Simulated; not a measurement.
## a single layer of Sr$_{2}$CuI$_{2}$O$_{2}$ (space group of the slab cell P4/mmm): the states at the Fermi level

```
Sr Cu I O
1.0
     4.05924    0.00000    0.00000
     0.00000    4.05924    0.00000
     0.00000    0.00000   19.88959
Sr Cu I O
2 1 2 2
Direct
  0.00000 0.00000 0.41549
  0.00000 0.00000 0.58451
  0.50000 0.50000 0.50000
  0.50000 0.50000 0.67320
  0.50000 0.50000 0.32680
  0.50000 0.00000 0.50000
  0.00000 0.50000 0.50000
```

Method: DFT PBE, spin-orbit coupling, plane waves, PAW; levels and slopes on a dense k mesh at the converged density. Non-magnetic. With an inversion centre and no moment every band is doubly degenerate; a pair is shown and named once. Mesh 30×30×1, interpolated with the band slopes. The geometry was not relaxed. The cell comes from a database of computed structures, not from a measurement.

Part 1: The sheets

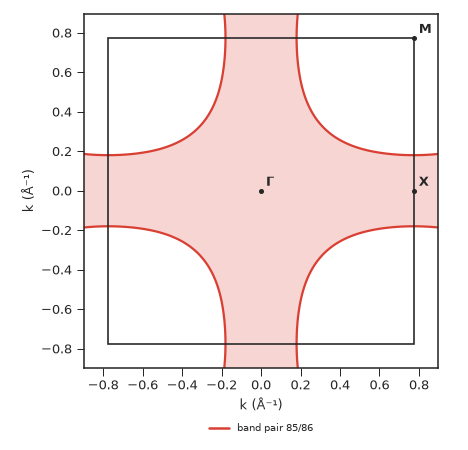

Computed Fermi surface of this layer. Contours mark where each band crosses the level; filled states are shaded.

Question: Describe the Fermi surface sheet by sheet.

Answer: One doubly degenerate band crosses the Fermi level.

Band pair 85/86: one hole pocket centred at M (50 % of the zone).

Part 2: Shifting the Fermi level

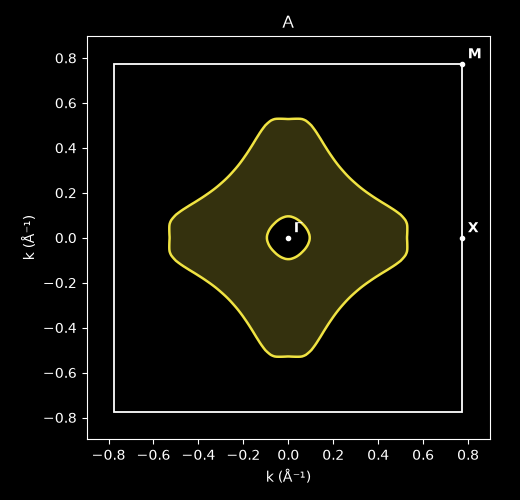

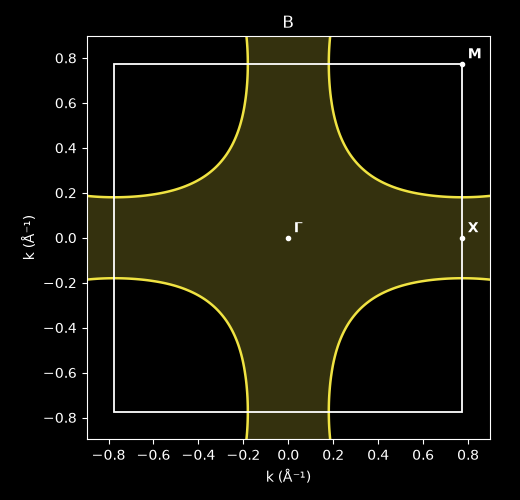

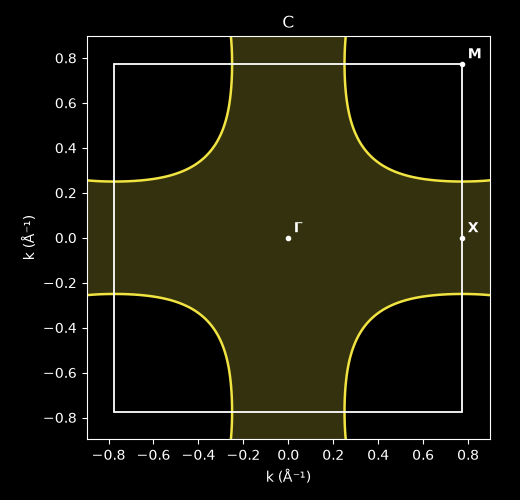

Constant-energy contours of this layer at the Fermi level, 0.25 eV below it and 0.25 eV above it, in shuffled order (rigid bands, one colour a band; states under the level are shaded).

Question: Which panel is which?

Answer: A lies 0.25 eV below, B is the Fermi surface and C lies 0.25 eV above: electron regions grow and hole regions shrink with energy.

Question: What does the calculation give for the electrons per cell that each shift takes, and for the density of states?

Answer: Lowering the level removes 0.48 electrons per primitive cell and raising it adds 0.21. The density of states goes from 2.3 through 0.98 to 0.73 states/eV.

Part 3: Cuts and bands

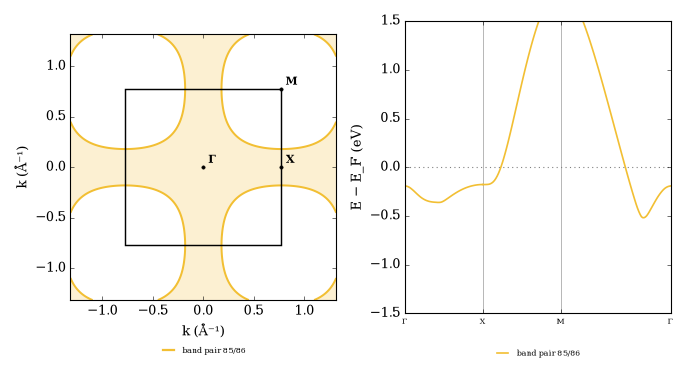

This layer: cut through the Fermi surface in the plane of the sheet, filled states shaded, and the bands that cross the Fermi level.

Question: For each band, read its level at the labelled points (eV from the Fermi level).

Answer:
```tsv
band	Γ	M	X
band pair 85/86	−0.19	above	−0.18
```

Negative values are filled states; "above" and "below" lie outside the plotted window.

No Hubbard term was used, so a compound that is really a magnetic or Mott insulator can come out metallic. Necks and pockets thinner than about two mesh steps aren't resolved, so separate pockets may in truth be joined.

The run (self-consistency and the dense mesh) took 21 min on 2 threads of Arm Neoverse V2 (shared host), peak memory 3.9 GiB.
